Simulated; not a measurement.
# InGaN2: symmetry broken, then relaxed, part 2 of 4

Aim: for InGaN2, relax the cell and break the symmetry and see whether a relaxation comes back.

DFT r2SCAN, scalar-relativistic, plane waves, PAW. The steps go on from the part before.

## 3. Relaxing cell and atoms

The input, input.yaml:

```yaml
crystal:
  lattice:
    - [3.3992882054, 0.0, 0.0]
    - [-1.6996441027, 2.9438699407, 0.0]
    - [0.0, 0.0, 5.551613]
  atoms:
    - { symbol: In, position: [0.0, 0.0, 0.998402] }
    - { symbol: Ga, position: [0.66666667, 0.33333333, 0.495356] }
    - { symbol: "N", position: [0.66666667, 0.33333333, 0.145617] }
    - { symbol: "N", position: [0.0, 0.0, 0.602224] }
basis:
  ecutwfc: 500
kpoints:
  mp_grid: { grid: [12, 12, 6] }
hamiltonian:
  xc: r2scan
scf:
  occupations: { method: gaussian, width: 0.02 }
output:
  forces: true
  stress: true
  eigenvalues: true
relax:
  adjacent_minimum: "off"
  f_tol: 0.005
  max_steps: 80
  cell: { stress_tol: 0.05 }
```

Launch:

```
> dft run input.yaml --threads 2 --pin off --max-ram 5120MiB --backend cpu --events-out ev --progress --plain --runs-dir out
```

Log:

```text
Warning: RAYON_NUM_THREADS=2 ignored (pool sized by the plan → 2); use --threads N
Engine: dft, aarch64-unknown-linux-gnu
Pseudopotentials: kind: paw
Pseudopotential: In, paw, valence charge 13, recommended cutoff 500 eV (meta_gga), In.paw
Pseudopotential: Ga, paw, valence charge 13, recommended cutoff 500 eV (meta_gga), Ga.paw
Pseudopotential: N, paw, valence charge 5, recommended cutoff 500 eV (meta_gga), N.paw
Functional definition: r2SCAN
  parameter k0 = 0.174
  parameter k1 = 0.065
  parameter a1 = 4.9479
  exchange = r2scan_x(k0 = k0, k1 = k1, a1 = a1)
  correlation = r2scan_c
Crystal: 4 atoms, lattice volume = 55.555 Å³
Basis set: ecut = 500 eV, 1389 PW (Γ), exchange–correlation on 100×100×180 points (64 copies of the dense FFT grid, shifted against one another)
Bands: 22, of which v1, the nominal top of the filled ones, is band 18 counted from 1 (17 counted from 0)
Symmetry: 6 space group operations
Space group: P3m1 (ITA 156), of the structure as read, at distance tolerance 3.8e-5 Å
k-points: 100 of 864 (time reversal used)
Non-local potential: In, projectors of the file, l = 0: 2, l = 1: 2, l = 2: 2, l = 3: 2
Non-local potential: Ga, projectors of the file, l = 0: 2, l = 1: 2, l = 2: 3, l = 3: 1
Non-local potential: N, projectors of the file, l = 0: 2, l = 1: 2, l = 2: 1
PAW form: soft (Blöchl's): semilocal exchange-correlation on the pseudo side does not see the compensation charge
PAW frozen core: In, regenerated for the run's functional (the file was generated under x = pbe(κ = 0.804, μ = 0.2195149727645171), c = pbe(β = 0.06672455060314922))
PAW frozen core: Ga, regenerated for the run's functional (the file was generated under x = pbe(κ = 0.804, μ = 0.2195149727645171), c = pbe(β = 0.06672455060314922))
PAW frozen core: N, regenerated for the run's functional (the file was generated under x = pbe(κ = 0.804, μ = 0.2195149727645171), c = pbe(β = 0.06672455060314922))
PAW one-centre angular grid: In, 590 points (default); XC on 289 of its mesh's 2783 points in the sphere
PAW one-centre angular grid: Ga, 590 points (default); XC on 160 Gauss nodes
PAW one-centre angular grid: N, 302 points (default); XC on 160 Gauss nodes
Initial density: superposition of atomic densities (neutral atoms: chi_scale 0, normalization atom), corrected by the library's trained network
Initial wavefunctions: pseudopotential atomic-orbital guess
Functional: x = r2scan, c = r2scan; τ floored in thin density (d = 2e-4 eV/Å³)
SCF iter   1: F=—  HF=-10172.808484 eV  |F-HF|=—  |Δ(HF+E_count)|=         —  Δρ=1.06e-2  dr2=2.90e-2  dr2_τ=1.46e-1  ethr=1.77e-3  ⟨swp⟩=6.0  Hψ=9839  notcnv=0
preconditioner: auto → Resta (q_TF=auto, 2.538 Å⁻¹)  ε∞=4.4  [insulator: Δε(μ)=0.547 eV  Ē_g=16.330 eV  σ=0.020 eV  W_gap=1.00  n_scr=22 (ndim 8)  ℏωp=29.9 eV  f_vac=0.013  D(μ)=0.00/eV (n_scr^D=0)  ε∞_Penn≈4.4]
SCF iter   2: F=—  HF=-10172.856012 eV  |F-HF|=—  |Δ(HF+E_count)|=   4.75e-2  Δρ=5.19e-3  dr2=9.51e-3  dr2_τ=3.72e-4  ethr=8.04e-5  ⟨swp⟩=3.0  Hψ=5568  notcnv=0
SCF iter   3: F=—  HF=-10172.855398 eV  |F-HF|=—  |Δ(HF+E_count)|=   6.14e-4  Δρ=2.82e-3  dr2=1.97e-3  dr2_τ=1.18e-4  ethr=2.64e-5  ⟨swp⟩=3.0  Hψ=4286  notcnv=0
SCF iter   4: F=—  HF=-10172.855468 eV  |F-HF|=—  |Δ(HF+E_count)|=   7.00e-5  Δρ=3.07e-4  dr2=4.39e-5  dr2_τ=8.34e-6  ethr=5.47e-6  ⟨swp⟩=3.0  Hψ=4396  notcnv=0
SCF iter   5: F=—  HF=-10172.855493 eV  |F-HF|=—  |Δ(HF+E_count)|=   2.50e-5  Δρ=1.11e-4  dr2=4.58e-6  dr2_τ=4.72e-7  ethr=1.22e-7  ⟨swp⟩=2.0  Hψ=3792  notcnv=0
SCF iter   6: F=—  HF=-10172.855497 eV  |F-HF|=—  |Δ(HF+E_count)|=   3.89e-6  Δρ=5.33e-5  dr2=1.76e-6  dr2_τ=2.18e-7  ethr=1.27e-8  ⟨swp⟩=2.0  Hψ=3931  notcnv=0
SCF iter   7: F=-10172.855496 eV  HF=-10172.855496 eV  |F-HF|=9.51e-9  |Δ(HF+E_count)|=   3.44e-7  Δρ=1.18e-5  dr2=6.74e-8  dr2_τ=7.72e-9  ethr=2.78e-10  ⟨swp⟩=3.4  Hψ=10137  notcnv=0
SCF 1 converged in 7 iterations: F = -10172.855496 eV  dr2 = 6.74e-8
relax step   1: F+E_penalty+E_count = -10172.85549637 eV  Δ(F+E_penalty+E_count) = +0.000e0 eV  max|allowed force component| = 5.294e-2 eV/Å  Δτ_max = 0.0000 Å  P = -4.816 GPa  Ω = 55.555 Å³  (7 SCF iters, dr2 threshold 1.00e-7 eV, accepted)
Crystal: 4 atoms, lattice volume = 54.007 Å³
Basis set: ecut = 500 eV, 1365 PW (Γ), exchange–correlation on 100×100×180 points (64 copies of the dense FFT grid, shifted against one another)
Initial density: handed on by an earlier stage of this run
Initial wavefunctions: those handed on with the density
iter 1 solved again at ethr=2.39e-5 eV; its pass at ethr=3.10e-3 eV (dr2=8.62e-3 eV) is discarded
SCF iter   1: F=—  HF=-10172.863687 eV  |F-HF|=—  |Δ(HF+E_count)|=         —  Δρ=3.59e-3  dr2=8.39e-3  dr2_τ=1.37e-2  ethr=2.39e-5  ⟨swp⟩=2.0  Hψ=12475  notcnv=0
preconditioner: auto → Resta (q_TF=auto, 2.550 Å⁻¹)  ε∞=4.4  [insulator: Δε(μ)=0.682 eV  Ē_g=16.423 eV  σ=0.020 eV  W_gap=1.00  n_scr=22 (ndim 8)  ℏωp=30.3 eV  f_vac=0.008  D(μ)=0.00/eV (n_scr^D=0)  ε∞_Penn≈4.4]
SCF iter   2: F=—  HF=-10172.882017 eV  |F-HF|=—  |Δ(HF+E_count)|=   1.83e-2  Δρ=1.68e-3  dr2=2.12e-3  dr2_τ=6.70e-5  ethr=2.33e-5  ⟨swp⟩=3.0  Hψ=4751  notcnv=0
SCF iter   3: F=—  HF=-10172.881835 eV  |F-HF|=—  |Δ(HF+E_count)|=   1.82e-4  Δρ=9.62e-4  dr2=4.01e-4  dr2_τ=5.23e-5  ethr=5.90e-6  ⟨swp⟩=2.0  Hψ=4036  notcnv=0
SCF iter   4: F=—  HF=-10172.881763 eV  |F-HF|=—  |Δ(HF+E_count)|=   7.12e-5  Δρ=2.83e-4  dr2=4.73e-5  dr2_τ=6.15e-6  ethr=1.11e-6  ⟨swp⟩=2.1  Hψ=3892  notcnv=0
SCF iter   5: F=—  HF=-10172.881766 eV  |F-HF|=—  |Δ(HF+E_count)|=   2.69e-6  Δρ=1.29e-4  dr2=1.47e-5  dr2_τ=5.33e-7  ethr=1.31e-7  ⟨swp⟩=2.0  Hψ=3804  notcnv=0
SCF iter   6: F=—  HF=-10172.881764 eV  |F-HF|=—  |Δ(HF+E_count)|=   1.93e-6  Δρ=3.26e-5  dr2=5.17e-7  dr2_τ=4.84e-8  ethr=4.08e-8  ⟨swp⟩=2.0  Hψ=3832  notcnv=0
SCF iter   7: F=-10172.881764 eV  HF=-10172.881764 eV  |F-HF|=4.88e-8  |Δ(HF+E_count)|=   5.72e-8  Δρ=1.47e-5  dr2=1.20e-7  dr2_τ=7.41e-9  ethr=1.11e-9  ⟨swp⟩=5.8  Hψ=9822  notcnv=0
SCF 2 converged in 7 iterations: F = -10172.881764 eV  dr2 = 1.20e-7
relax step   2: F+E_penalty+E_count = -10172.88176426 eV  Δ(F+E_penalty+E_count) = -2.627e-2 eV  max|allowed force component| = 1.531e-1 eV/Å  Δτ_max = 0.0070 Å  P = -0.530 GPa  Ω = 54.007 Å³  energy of the carried Pulay correction = +6.165e-4 eV  (7 SCF iters, dr2 threshold 4.00e-7 eV, accepted)
Crystal: 4 atoms, lattice volume = 53.795 Å³
iter 1 solved again at ethr=5.58e-7 eV; its pass at ethr=3.10e-3 eV (dr2=2.01e-4 eV) is discarded
SCF iter   1: F=—  HF=-10172.882847 eV  |F-HF|=—  |Δ(HF+E_count)|=         —  Δρ=6.48e-4  dr2=2.21e-4  dr2_τ=2.27e-3  ethr=5.58e-7  ⟨swp⟩=2.0  Hψ=12257  notcnv=0
preconditioner: auto → Resta (q_TF=auto, 2.552 Å⁻¹)  ε∞=4.4  [insulator: Δε(μ)=0.670 eV  Ē_g=16.429 eV  σ=0.020 eV  W_gap=1.00  n_scr=22 (ndim 8)  ℏωp=30.4 eV  f_vac=0.010  D(μ)=0.00/eV (n_scr^D=0)  ε∞_Penn≈4.4]
SCF iter   2: F=—  HF=-10172.883279 eV  |F-HF|=—  |Δ(HF+E_count)|=   4.32e-4  Δρ=3.80e-4  dr2=8.17e-5  dr2_τ=1.85e-6  ethr=5.58e-7  ⟨swp⟩=2.0  Hψ=4386  notcnv=0
SCF iter   3: F=—  HF=-10172.883278 eV  |F-HF|=—  |Δ(HF+E_count)|=   8.87e-7  Δρ=2.41e-4  dr2=3.13e-5  dr2_τ=4.81e-6  ethr=2.27e-7  ⟨swp⟩=2.1  Hψ=3899  notcnv=0
SCF iter   4: F=—  HF=-10172.883270 eV  |F-HF|=—  |Δ(HF+E_count)|=   8.41e-6  Δρ=6.77e-5  dr2=1.93e-6  dr2_τ=8.59e-8  ethr=8.71e-8  ⟨swp⟩=2.0  Hψ=3786  notcnv=0
SCF iter   5: F=—  HF=-10172.883270 eV  |F-HF|=—  |Δ(HF+E_count)|=   3.75e-7  Δρ=2.93e-5  dr2=5.99e-7  dr2_τ=4.74e-8  ethr=1.11e-9  ⟨swp⟩=6.0  Hψ=10415  notcnv=0
SCF iter   6: F=-10172.883270 eV  HF=-10172.883270 eV  |F-HF|=1.69e-8  |Δ(HF+E_count)|=   1.14e-7  Δρ=9.06e-6  dr2=5.16e-8  dr2_τ=3.91e-9  ethr=1.11e-9  ⟨swp⟩=5.9  Hψ=9526  notcnv=0
SCF 3 converged in 6 iterations: F = -10172.883270 eV  dr2 = 5.16e-8
relax step   3: F+E_penalty+E_count = -10172.88327014 eV  Δ(F+E_penalty+E_count) = -1.506e-3 eV  max|allowed force component| = 2.273e-2 eV/Å  Δτ_max = 0.0075 Å  P = +0.014 GPa  Ω = 53.795 Å³  energy of the carried Pulay correction = +7.023e-4 eV  (6 SCF iters, dr2 threshold 4.00e-7 eV, accepted)
Crystal: 4 atoms, lattice volume = 53.801 Å³
iter 1 solved again at ethr=2.40e-8 eV; its pass at ethr=3.10e-3 eV (dr2=8.63e-6 eV) is discarded
SCF iter   1: F=—  HF=-10172.883267 eV  |F-HF|=—  |Δ(HF+E_count)|=         —  Δρ=1.69e-4  dr2=8.65e-6  dr2_τ=1.64e-5  ethr=2.40e-8  ⟨swp⟩=2.0  Hψ=11985  notcnv=0
preconditioner: auto → Resta (q_TF=auto, 2.552 Å⁻¹)  ε∞=4.4  [insulator: Δε(μ)=0.668 eV  Ē_g=16.427 eV  σ=0.020 eV  W_gap=1.00  n_scr=22 (ndim 8)  ℏωp=30.4 eV  f_vac=0.011  D(μ)=0.00/eV (n_scr^D=0)  ε∞_Penn≈4.4]
SCF iter   2: F=—  HF=-10172.883281 eV  |F-HF|=—  |Δ(HF+E_count)|=   1.48e-5  Δρ=9.29e-5  dr2=2.26e-6  dr2_τ=7.70e-8  ethr=2.40e-8  ⟨swp⟩=2.0  Hψ=3922  notcnv=0
SCF iter   3: F=—  HF=-10172.883281 eV  |F-HF|=—  |Δ(HF+E_count)|=   1.34e-8  Δρ=2.95e-5  dr2=6.39e-7  dr2_τ=8.10e-8  ethr=6.27e-9  ⟨swp⟩=2.3  Hψ=3923  notcnv=0
SCF iter   4: F=—  HF=-10172.883281 eV  |F-HF|=—  |Δ(HF+E_count)|=   5.13e-8  Δρ=1.05e-5  dr2=8.92e-8  dr2_τ=7.63e-9  ethr=1.77e-9  ⟨swp⟩=2.0  Hψ=2661  notcnv=0
SCF iter   5: F=-10172.883281 eV  HF=-10172.883281 eV  |F-HF|=2.85e-9  |Δ(HF+E_count)|=  3.40e-10  Δρ=3.22e-6  dr2=8.80e-9  dr2_τ=3.30e-10  ethr=8.97e-11  ⟨swp⟩=5.0  Hψ=8180  notcnv=0
SCF 4 converged in 5 iterations: F = -10172.883281 eV  dr2 = 8.80e-9
relax step   4: F+E_penalty+E_count = -10172.88328136 eV  Δ(F+E_penalty+E_count) = -1.122e-5 eV  max|allowed force component| = 7.645e-3 eV/Å  Δτ_max = 0.0010 Å  P = +0.001 GPa  Ω = 53.801 Å³  energy of the carried Pulay correction = +6.995e-4 eV  (5 SCF iters, dr2 threshold 3.23e-8 eV, accepted)
Crystal: 4 atoms, lattice volume = 53.802 Å³
iter 1 solved again at ethr=6.33e-10 eV; its pass at ethr=3.10e-3 eV (dr2=2.28e-7 eV) is discarded
SCF iter   1: F=—  HF=-10172.883283 eV  |F-HF|=—  |Δ(HF+E_count)|=         —  Δρ=3.02e-5  dr2=2.45e-7  dr2_τ=7.40e-7  ethr=6.33e-10  ⟨swp⟩=2.0  Hψ=11998  notcnv=0
preconditioner: auto → Resta (q_TF=auto, 2.552 Å⁻¹)  ε∞=4.4  [insulator: Δε(μ)=0.668 eV  Ē_g=16.426 eV  σ=0.020 eV  W_gap=1.00  n_scr=22 (ndim 8)  ℏωp=30.4 eV  f_vac=0.011  D(μ)=0.00/eV (n_scr^D=0)  ε∞_Penn≈4.4]
SCF iter   2: F=—  HF=-10172.883283 eV  |F-HF|=—  |Δ(HF+E_count)|=   7.02e-7  Δρ=1.65e-5  dr2=6.08e-8  dr2_τ=4.48e-9  ethr=6.33e-10  ⟨swp⟩=2.0  Hψ=4000  notcnv=0
SCF iter   3: F=—  HF=-10172.883283 eV  |F-HF|=—  |Δ(HF+E_count)|=   2.88e-9  Δρ=6.12e-6  dr2=1.45e-8  dr2_τ=1.20e-9  ethr=1.69e-10  ⟨swp⟩=2.0  Hψ=2780  notcnv=0
SCF iter   4: F=-10172.883283 eV  HF=-10172.883283 eV  |F-HF|=7.04e-10  |Δ(HF+E_count)|=  4.15e-10  Δρ=1.93e-6  dr2=2.14e-9  dr2_τ=2.90e-10  ethr=1.01e-11  ⟨swp⟩=5.0  Hψ=8199  notcnv=0
SCF 5 converged in 4 iterations: F = -10172.883283 eV  dr2 = 2.14e-9
relax step   5: F+E_penalty+E_count = -10172.88328332 eV  Δ(F+E_penalty+E_count) = -1.956e-6 eV  max|allowed force component| = 2.414e-3 eV/Å  Δτ_max = 0.0001 Å  P = -0.001 GPa  Ω = 53.802 Å³  energy of the carried Pulay correction = +6.994e-4 eV  (4 SCF iters, dr2 threshold 3.65e-9 eV, accepted)
Initial wavefunctions: pseudopotential atomic-orbital guess (no wavefunctions were taken with the density)
iter 1 solved again at ethr=3.20e-8 eV; its pass at ethr=3.10e-3 eV (dr2=1.15e-5 eV) is discarded
SCF iter   1: F=—  HF=-10172.882617 eV  |F-HF|=—  |Δ(HF+E_count)|=         —  Δρ=6.05e-5  dr2=3.68e-7  dr2_τ=5.59e-7  ethr=3.20e-8  ⟨swp⟩=3.8  Hψ=16568  notcnv=0
preconditioner: auto → Resta (q_TF=auto, 2.552 Å⁻¹)  ε∞=4.4  [insulator: Δε(μ)=0.668 eV  Ē_g=16.426 eV  σ=0.020 eV  W_gap=1.00  n_scr=22 (ndim 8)  ℏωp=30.4 eV  f_vac=0.010  D(μ)=0.00/eV (n_scr^D=0)  ε∞_Penn≈4.4]
SCF iter   2: F=—  HF=-10172.882619 eV  |F-HF|=—  |Δ(HF+E_count)|=   1.78e-6  Δρ=3.70e-5  dr2=2.13e-7  dr2_τ=3.98e-8  ethr=1.02e-9  ⟨swp⟩=2.0  Hψ=3773  notcnv=0
SCF iter   3: F=—  HF=-10172.882619 eV  |F-HF|=—  |Δ(HF+E_count)|=   1.19e-7  Δρ=7.23e-6  dr2=1.04e-8  dr2_τ=3.83e-9  ethr=5.91e-10  ⟨swp⟩=2.0  Hψ=3678  notcnv=0
SCF iter   4: F=—  HF=-10172.882619 eV  |F-HF|=—  |Δ(HF+E_count)|=   1.24e-8  Δρ=1.63e-6  dr2=8.94e-10  dr2_τ=1.81e-10  ethr=2.89e-11  ⟨swp⟩=2.0  Hψ=3998  notcnv=0
SCF iter   5: F=—  HF=-10172.882619 eV  |F-HF|=—  |Δ(HF+E_count)|=  5.57e-10  Δρ=4.24e-7  dr2=6.02e-11  dr2_τ=9.77e-12  ethr=2.48e-12  ⟨swp⟩=2.0  Hψ=3976  notcnv=0
SCF iter   6: F=-10172.882619 eV  HF=-10172.882619 eV  |F-HF|=9.09e-12  |Δ(HF+E_count)|=  1.76e-10  Δρ=2.39e-7  dr2=2.02e-11  dr2_τ=3.93e-12  ethr=1.00e-12  ⟨swp⟩=5.0  Hψ=8198  notcnv=0
SCF 6 converged in 6 iterations: F = -10172.882619 eV  dr2 = 2.02e-11
relax step   6: F+E_penalty+E_count = -10172.88261912 eV  Δ(F+E_penalty+E_count) = +6.642e-4 eV  max|allowed force component| = 2.395e-3 eV/Å  Δτ_max = 0.0000 Å  P = -0.007 GPa  Ω = 53.802 Å³  stress off target by 1.54e-2 GPa  SCF on the basis re-selected at this cell (its energy is not comparable with the rows above)  (6 SCF iters)
basis re-selected at this cell: Δ(F+E_penalty+E_count) = +6.642e-4 eV, ΔP = -0.006 GPa vs the last step (what re-selecting the basis moved, of the pressure what is left beyond the Pulay correction that the steps carried, after the strain that the cell walked since its last selection, with what the two solves' SCF thresholds leave and, on support functions, any second-order correction that the steps lacked; it is no measure of the basis error at this ecutwfc). This SCF's stress stands 1.54e-2 GPa from its target on what of the cell is left free (relax.cell.stress_tol is 5.00e-2 GPa) and its largest allowed force component is 2.40e-3 eV/Å (relax.f_tol is 5.00e-3 eV/Å): within both
SCF converged after 6 iterations
Free energy (F): -10172.882619 eV
Harris-Foulkes:  -10172.882619 eV  (|F-HF|=9.09e-12)
Internal energy: -10172.882619 eV  (E = F + TS)
E sigma→0 (E₀):  -10172.882619 eV
Fermi energy:    9.825404 eV
--- Per-component energies (eV) ---
  E_band       = -29.075048
  E_kinetic    = 620.588691
  E_local      = -3262.624493  (includes V_loc(G=0)·N_el)
  E_nonlocal   = 892.033973
  E_hartree    = 1412.240419
  E_xc         = -380.756407
  E_vxc        = -332.543029  (∫ρ·V_xc dr)
  E_paw        = -6454.494864  (= ΣΔE_a)
  E_vpaw       = -790.856435  (= ΣTr[D̂ρ^β])
  E_aug_tail   = -0.000001  (compensation charges beyond the density's cutoff)
  E_vtau       = 19.845367  (kinetic-family band-sum trace: ∫τ·v_τ [+ j·A + Jᵃ·Aᵃ] dr)
  E_ewald      = -3000.123284
  E_core_change = 0.253347  (= ΣΔE_core)
  E_smearing   = -0.000000  (= −TS)
  E_closure    = 0.000000  (closes the sum)
  Σ components = -10172.882619   (vs F -10172.882619, Δ=0.00e0)
--- Forces (eV/Å), atoms counted from 1 ---
  atom   1  In     0.00000000     0.00000000    -0.00240006
  atom   2  Ga    -0.00000000    -0.00000000    -0.00132370
  atom   3  N      0.00000000     0.00000000     0.00168311
  atom   4  N      0.00000000     0.00000000     0.00202125
  max |Σ_I F_I| component: 1.94e-5 eV/Å
--- Stress (GPa, compression-positive) ---
       -0.002742      -0.000000       0.000000
        0.000000      -0.002742       0.000000
        0.000000       0.000000      -0.015362
  P = ⅓ Tr σ = -0.0069 GPa (-0.069 kbar)
--- Band table (eV; the first three rows and the last of 100) ---
  k-point 0: bands = ["-6.6493", "-6.2572", "-4.6417", "-4.6417", "-4.6153", "-4.4837", "-4.4837", "-4.3643", "-4.3643", "-3.9675", "-3.9675", "-2.7753", "2.8215", "8.2512", "8.2512", "9.1787", "9.4910", "9.4910", "10.1594", "13.2971", "17.6159", "19.2232"]
  k-point 1: bands = ["-6.6131", "-6.2475", "-4.6416", "-4.6416", "-4.5720", "-4.4898", "-4.4898", "-4.3575", "-4.3575", "-3.9687", "-3.9687", "-3.0162", "3.2357", "8.2902", "8.3016", "8.3016", "9.4351", "9.4351", "10.9658", "13.2939", "17.4121", "19.2255"]
  k-point 2: bands = ["-6.5398", "-6.2248", "-4.6411", "-4.6411", "-4.5012", "-4.5012", "-4.4185", "-4.3449", "-4.3449", "-3.9712", "-3.9712", "-3.5306", "4.2585", "6.9903", "8.4211", "8.4211", "9.3047", "9.3047", "11.9597", "13.2390", "16.9477", "19.0990"]
  k-point 99: bands = ["-6.4446", "-5.9772", "-4.5508", "-4.5429", "-4.5124", "-4.4555", "-4.2506", "-4.1460", "-4.0694", "-4.0321", "-2.7702", "-1.9251", "3.3662", "4.1233", "5.3617", "5.9460", "7.6396", "8.2112", "15.3845", "15.4556", "15.8190", "17.1549"]
--- Relaxed structure (5 steps of the walk, 5 accepted, 1 SCFs on fresh bases) ---
  F+E_penalty+E_count = -10172.88261912 eV   max|allowed force component| = 2.395e-3 eV/Å   (the final SCF, on the basis selected at the relaxed cell)
  cell:  # Å, volume = 53.8017 Å³
    - [3.359373312677221, 4.117792433208691e-33, -1.1320409866533854e-17]
    - [-1.6796866563386106, 2.909302629573958, 5.660204933266925e-18]
    - [-1.848814539471165e-17, -4.763578512304811e-33, 5.504890413698971]
  atoms:
    - { symbol: In, position: [1.8296797941124424e-17, -1.8503717008154228e-17, 0.9976350867025514] }
    - { symbol: Ga, position: [0.6666666666666666, 0.3333333333333333, 0.4954855885393021] }
    - { symbol: N, position: [0.6666666666666666, 0.3333333333333333, 0.14618833677033088] }
    - { symbol: N, position: [1.8521521071428987e-17, -1.8503717008154225e-17, 0.6022899879878159] }
```

Run time: 79 s. Hardware: 2 threads of Arm Neoverse V2, shared host; peak memory 0.58 GiB.

Relaxation path:

```
step  E - E(step 1) (eV/cell)  largest force component (eV/Å)  pressure (GPa)  volume (Å³)
   1                   0.0000                          0.0529           -4.82        55.56
   2                  -0.0263                          0.1531           -0.53        54.01
   3                  -0.0278                          0.0227            0.01        53.79
   4                  -0.0278                          0.0076            0.00        53.80
   5                  -0.0278                          0.0024            0.00        53.80
   6                  -0.0271                          0.0024           -0.01        53.80
```

Step 1 is the start. Step 6 repeats the geometry before it on a plane-wave basis chosen anew for that cell, so its energy need not be comparable with the rows above.

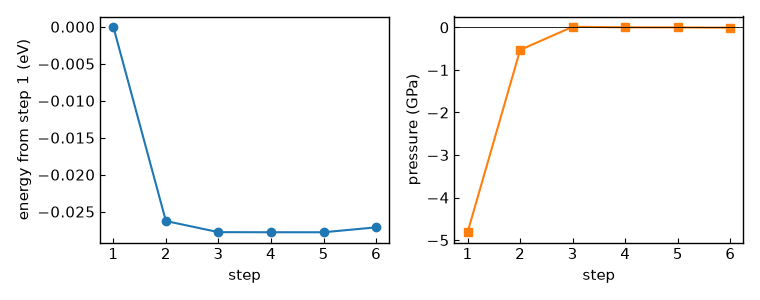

Energy and pressure along the relaxation.

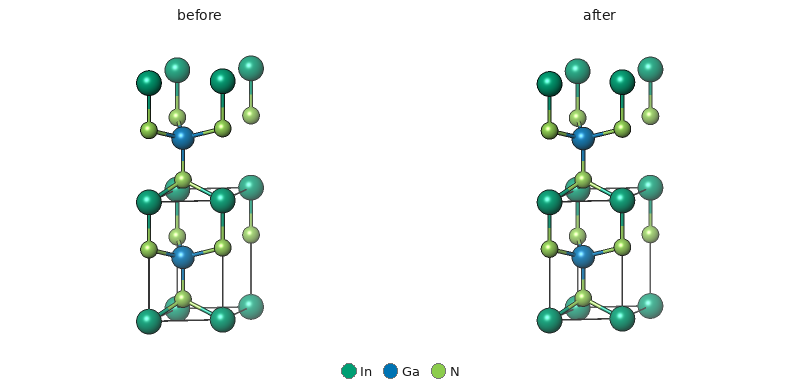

Before and after, at one scale. The change is too small to see at this scale.

|  | before | after | change |
| --- | --- | --- | --- |
| a (Å) | 3.399 | 3.359 | -1.2 % |
| b (Å) | 3.399 | 3.359 | -1.2 % |
| c (Å) | 5.552 | 5.505 | -0.8 % |
| volume (Å³/atom) | 13.89 | 13.45 | -3.2 % |
| shortest distance (Å) | 1.942 | 1.923 | -1.0 % |
| space group (0.01 Å) | P3m1 | P3m1 | same |

The run keeps the 6 symmetry operations of the start, so it could not have lowered the symmetry.

(Continued in part 3 of 4.)
